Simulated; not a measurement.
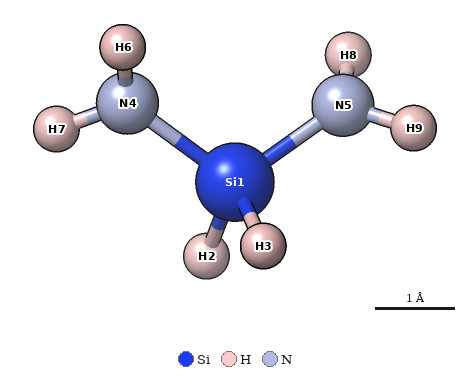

The structure as given in the input (ball-and-stick view, seen on its broad side; atoms are numbered from 1 in the order of the input). Bond lengths as drawn: H–N 1.01 Å, H–Si 1.49 Å and N–Si 1.71 Å.

**Geometry relaxation of SiN$_{2}$H$_{6}$**

System: SiN$_{2}$H$_{6}$.
Method: RKS PBE0-D4/def2-TZVP.

Figures and captions count atoms from 1; the log counts them from 0 in places.

## The input
```yaml
crystal:
  periodic: [false, false, false]
  atoms:
    - {symbol: Si, position_ang: [-0.153145, -1.304324, -0.776481]}
    - {symbol: H, position_ang: [-0.149261, -2.731165, -1.213191]}
    - {symbol: H, position_ang: [0.548062, -1.234557, 0.541278]}
    - {symbol: N, position_ang: [-1.809793, -0.881270, -0.799979]}
    - {symbol: N, position_ang: [0.710522, -0.187844, -1.741016]}
    - {symbol: H, position_ang: [-2.123148, 0.025511, -0.494684]}
    - {symbol: H, position_ang: [-2.518762, -1.585839, -0.686145]}
    - {symbol: H, position_ang: [0.488782, -0.041980, -2.711762]}
    - {symbol: H, position_ang: [1.666250, 0.042992, -1.528988]}
basis:
  gaussian: {orbitals: def2-TZVP}
hamiltonian: {xc: pbe0, dispersion: d4}
relax: {f_tol: 0.005, max_steps: 200}
```

Launched with:
```bash
dft run in.yaml --threads 8 --pin off --events-out ev --progress --plain --max-ram 19148MiB
```

## The program's output
```
Functional definition: PBE0
  name "PBE0"
  cite "Adamo & Barone, J. Chem. Phys. 110, 6158 (1999) doi:10.1063/1.478522"
  cite "Perdew, Burke & Ernzerhof, Phys. Rev. Lett. 77, 3865 (1996) doi:10.1103/PhysRevLett.77.3865"
  parent pbe
  parameter a = 0.25
  parameter kappa = 0.804
  parameter beta = 0.06672455060314922
  exchange = (1 - a)*pbe_x(kappa = kappa, mu = beta*pi^2/3) + a*exact_x
  correlation = pbe_c(beta = beta)
842 factors; their error is unknown
mean field evaluation 1: about -10940.6316 eV, gradient 7.8e1 eV
mean field evaluation 2: about -10927.3250 eV, gradient 1.1e2 eV
mean field evaluation 4: about -10951.6225 eV, gradient 1.5e0 eV
mean field evaluation 8: about -10951.6671 eV, gradient 2.7e-1 eV
mean field evaluation 16: about -10951.6672 eV, gradient 3.5e-5 eV
mean field -10951.66720930 eV, -402.4663466351 hartree, gradient 3.5e-5 eV, S^2 0.000000; 0 other end points of the search recorded, 0 dependent functions left out
the calculation of the forces begins
reference -10951.66723789 eV, -402.4663476858 hartree; 17, 17 occupied and 118, 118 virtual orbitals, 842 factors
relax step   1: F+E_penalty+E_count = -10951.78194411 eV  Δ(F+E_penalty+E_count) = +0.000e0 eV  max|allowed force component| = 7.021e-2 eV/Å  Δτ_max = 0.0000 Å  (25 SCF iters, accepted)
these checks for a lower state are left out or cut short: starts, cluster_reference, orbital_swaps, neighbouring_geometries, increment
842 factors; their error is unknown
mean field -10951.66737060 eV, -402.4663525627 hartree, gradient 1.2e-5 eV, S^2 0.000000; 0 other end points of the search recorded, 0 dependent functions left out
the calculation of the forces begins
reference -10951.66739919 eV, -402.4663536133 hartree; 17, 17 occupied and 118, 118 virtual orbitals, 842 factors
relax step   2: F+E_penalty+E_count = -10951.78210854 eV  Δ(F+E_penalty+E_count) = -1.644e-4 eV  max|allowed force component| = 1.932e-2 eV/Å  Δτ_max = 0.0040 Å  (30 SCF iters, accepted)
these checks for a lower state are left out or cut short: starts, cluster_reference, orbital_swaps, neighbouring_geometries, increment
842 factors; their error is unknown
mean field -10951.66741930 eV, -402.4663543524 hartree, gradient 2.6e-5 eV, S^2 0.000000; 0 other end points of the search recorded, 0 dependent functions left out
the calculation of the forces begins
reference -10951.66744789 eV, -402.4663554032 hartree; 17, 17 occupied and 118, 118 virtual orbitals, 842 factors
relax step   3: F+E_penalty+E_count = -10951.78214347 eV  Δ(F+E_penalty+E_count) = -3.493e-5 eV  max|allowed force component| = 8.659e-3 eV/Å  Δτ_max = 0.0014 Å  (22 SCF iters, accepted)
these checks for a lower state are left out or cut short: starts, cluster_reference, orbital_swaps, neighbouring_geometries, increment
842 factors; their error is unknown
mean field evaluation 32: about -10951.6674 eV, gradient 4.3e-5 eV
mean field -10951.66744362 eV, -402.4663552463 hartree, gradient 9.4e-6 eV, S^2 0.000000; 0 other end points of the search recorded, 0 dependent functions left out
the calculation of the forces begins
reference -10951.66747222 eV, -402.4663562973 hartree; 17, 17 occupied and 118, 118 virtual orbitals, 842 factors
relax step   4: F+E_penalty+E_count = -10951.78215990 eV  Δ(F+E_penalty+E_count) = -1.644e-5 eV  max|allowed force component| = 8.928e-3 eV/Å  Δτ_max = 0.0014 Å  (23 SCF iters, accepted)
these checks for a lower state are left out or cut short: starts, cluster_reference, orbital_swaps, neighbouring_geometries, increment
842 factors; their error is unknown
mean field -10951.66745629 eV, -402.4663557117 hartree, gradient 1.2e-5 eV, S^2 0.000000; 0 other end points of the search recorded, 0 dependent functions left out
the calculation of the forces begins
reference -10951.66748489 eV, -402.4663567627 hartree; 17, 17 occupied and 118, 118 virtual orbitals, 842 factors
relax step   5: F+E_penalty+E_count = -10951.78216995 eV  Δ(F+E_penalty+E_count) = -1.004e-5 eV  max|allowed force component| = 5.581e-3 eV/Å  Δτ_max = 0.0020 Å  (31 SCF iters, accepted)
these checks for a lower state are left out or cut short: starts, cluster_reference, orbital_swaps, neighbouring_geometries, increment
842 factors; their error is unknown
mean field -10951.66745637 eV, -402.4663557149 hartree, gradient 1.8e-5 eV, S^2 0.000000; 0 other end points of the search recorded, 0 dependent functions left out
the calculation of the forces begins
reference -10951.66748497 eV, -402.4663567659 hartree; 17, 17 occupied and 118, 118 virtual orbitals, 842 factors
relax step   6: F+E_penalty+E_count = -10951.78217233 eV  Δ(F+E_penalty+E_count) = -2.379e-6 eV  max|allowed force component| = 1.077e-3 eV/Å  Δτ_max = 0.0014 Å  (21 SCF iters, accepted)
842 factors; their error is unknown
mean field evaluation 64: about -10951.6675 eV, gradient 5.1e-4 eV
```

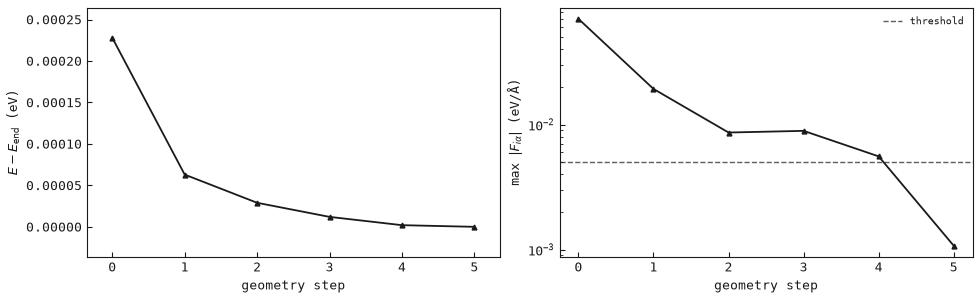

Progress of the relaxation, step by step (the first geometry is step 0 here and step 1 in the log). After 5 geometry steps the energy has fallen by next to nothing (0.0 eV). Largest force component: 0.07 eV/Å at the start, 0.0011 eV/Å at the end. The largest moves after the best rigid fit, 0.006 Å, are those of H2, N5, H6, H7, H8 and H9. Largest moves by element: H 0.006 Å, N 0.006 Å, Si 0.005 Å. (Atoms are counted from 1 in the order of the input.)

```
mean field -10951.66745637 eV, -402.4663557149 hartree, gradient 1.8e-5 eV, S^2 0.000000; 1 other end points of the search recorded, 0 dependent functions left out
the calculation of the forces begins
reference -10951.66748497 eV, -402.4663567659 hartree; 17, 17 occupied and 118, 118 virtual orbitals, 842 factors
Total energy: -10951.78220093 eV, -402.4705724995 hartree
Atom 0 at    -0.151298    -1.302606    -0.772651 Å, force    -0.001077     0.001001    -0.000547 eV/Å
Atom 1 at    -0.150633    -2.727509    -1.216896 Å, force     0.000106     0.000012     0.000090 eV/Å
Atom 2 at     0.549856    -1.234075     0.543150 Å, force     0.000145     0.000015     0.000392 eV/Å
Atom 3 at    -1.809260    -0.880592    -0.797030 Å, force     0.000140    -0.001041     0.000042 eV/Å
Atom 4 at     0.708935    -0.182963    -1.738963 Å, force     0.000275     0.000077    -0.000093 eV/Å
Atom 5 at    -2.127999     0.024602    -0.493211 Å, force     0.000722     0.000086     0.000009 eV/Å
Atom 6 at    -2.517644    -1.586917    -0.691013 Å, force     0.000167     0.000207    -0.000225 eV/Å
Atom 7 at     0.489500    -0.047541    -2.711987 Å, force    -0.000480    -0.000035     0.000191 eV/Å
Atom 8 at     1.668051     0.039124    -1.532367 Å, force     0.000002    -0.000322     0.000142 eV/Å
Dipole moment:    -0.061785     0.119787    -0.076725 e Å
```

## Trajectory as extended XYZ (Å, eV, eV/Å), 6 frames, from step=1 to step=6
```
9
Properties=species:S:1:pos:R:3:forces:R:3 step=1 energy=-10951.78194
Si   -0.1531   -1.3043   -0.7765    0.0553  -0.0235   0.0702
H    -0.1493   -2.7312   -1.2132   -0.0105  -0.0009  -0.0159
H     0.5481   -1.2346    0.5413   -0.0120   0.0015  -0.0215
N    -1.8098   -0.8813   -0.8000   -0.0203   0.0145  -0.0054
N     0.7105   -0.1878   -1.7410   -0.0045   0.0178  -0.0144
H    -2.1231    0.0255   -0.4947   -0.0082  -0.0073  -0.0034
H    -2.5188   -1.5858   -0.6861   -0.0016   0.0029  -0.0015
H     0.4888   -0.0420   -2.7118    0.0056  -0.0010  -0.0053
H     1.6663    0.0430   -1.5290   -0.0039  -0.0041  -0.0028
9
Properties=species:S:1:pos:R:3:forces:R:3 step=2 energy=-10951.78211
Si   -0.1516   -1.3039   -0.7735    0.0159  -0.0193   0.0141
H    -0.1513   -2.7293   -1.2160    0.0007  -0.0019   0.0009
H     0.5492   -1.2340    0.5433   -0.0042  -0.0012  -0.0099
N    -1.8089   -0.8813   -0.7994   -0.0106   0.0130   0.0031
N     0.7099   -0.1874   -1.7404    0.0024   0.0162  -0.0027
H    -2.1239    0.0251   -0.4949   -0.0078  -0.0034  -0.0016
H    -2.5180   -1.5861   -0.6882   -0.0005   0.0010  -0.0003
H     0.4881   -0.0444   -2.7117    0.0018  -0.0034  -0.0016
H     1.6661    0.0428   -1.5302    0.0024  -0.0009  -0.0021
9
Properties=species:S:1:pos:R:3:forces:R:3 step=3 energy=-10951.78214
Si   -0.1513   -1.3039   -0.7730   -0.0035  -0.0081  -0.0035
H    -0.1511   -2.7291   -1.2162    0.0006   0.0004   0.0015
H     0.5496   -1.2344    0.5429    0.0005  -0.0002   0.0007
N    -1.8092   -0.8810   -0.7987    0.0039   0.0055   0.0030
N     0.7097   -0.1864   -1.7402   -0.0005   0.0087   0.0016
H    -2.1251    0.0251   -0.4944   -0.0044  -0.0020  -0.0011
H    -2.5183   -1.5861   -0.6889    0.0003  -0.0003  -0.0001
H     0.4888   -0.0456   -2.7119   -0.0001  -0.0029  -0.0015
H     1.6663    0.0428   -1.5305    0.0032  -0.0012  -0.0006
9
Properties=species:S:1:pos:R:3:forces:R:3 step=4 energy=-10951.78216
Si   -0.1512   -1.3035   -0.7729   -0.0089   0.0003  -0.0067
H    -0.1511   -2.7286   -1.2165    0.0006   0.0004   0.0007
H     0.5498   -1.2344    0.5428    0.0016   0.0000   0.0032
N    -1.8093   -0.8808   -0.7980    0.0072   0.0007   0.0020
N     0.7095   -0.1851   -1.7398   -0.0009   0.0033   0.0023
H    -2.1264    0.0249   -0.4939   -0.0012  -0.0006  -0.0006
H    -2.5182   -1.5863   -0.6896    0.0007  -0.0008  -0.0002
H     0.4896   -0.0467   -2.7122   -0.0012  -0.0018  -0.0012
H     1.6668    0.0421   -1.5311    0.0022  -0.0015   0.0006
9
Properties=species:S:1:pos:R:3:forces:R:3 step=5 energy=-10951.78217
Si   -0.1513   -1.3029   -0.7727   -0.0056   0.0022  -0.0038
H    -0.1509   -2.7278   -1.2169    0.0004   0.0000   0.0002
H     0.5499   -1.2343    0.5429    0.0010   0.0002   0.0024
N    -1.8093   -0.8806   -0.7973    0.0032  -0.0014   0.0009
N     0.7091   -0.1836   -1.7392    0.0002   0.0008   0.0004
H    -2.1277    0.0247   -0.4933    0.0009   0.0003  -0.0002
H    -2.5178   -1.5867   -0.6904    0.0008  -0.0004  -0.0004
H     0.4899   -0.0476   -2.7122   -0.0013  -0.0006  -0.0002
H     1.6676    0.0404   -1.5318    0.0004  -0.0011   0.0008
9
Properties=species:S:1:pos:R:3:forces:R:3 step=6 energy=-10951.78217
Si   -0.1513   -1.3026   -0.7727   -0.0011   0.0010  -0.0005
H    -0.1506   -2.7275   -1.2169    0.0001   0.0000   0.0001
H     0.5499   -1.2341    0.5432    0.0001   0.0000   0.0004
N    -1.8093   -0.8806   -0.7970    0.0001  -0.0010   0.0000
N     0.7089   -0.1830   -1.7390    0.0003   0.0001  -0.0001
H    -2.1280    0.0246   -0.4932    0.0007   0.0001   0.0000
H    -2.5176   -1.5869   -0.6910    0.0002   0.0002  -0.0002
H     0.4895   -0.0475   -2.7120   -0.0005   0.0000   0.0002
H     1.6681    0.0391   -1.5324    0.0000  -0.0003   0.0001
```

## Key numbers

- outcome: converged
- total energy: −10951.7822 eV
- mean-field energy: −10951.6675 eV
- dispersion energy: −0.1147 eV
- SCF solution under orbital rotations: stable
- largest force (length of the vector) at the end: 0.002 eV/Å
- dipole moment: 0.74 D
- hardware: 8 threads of Arm Neoverse V1, 23 GiB of memory available, shared host
- wall time: 4.7 s (CPU time 31 s)
- peak memory: 0.63 GiB
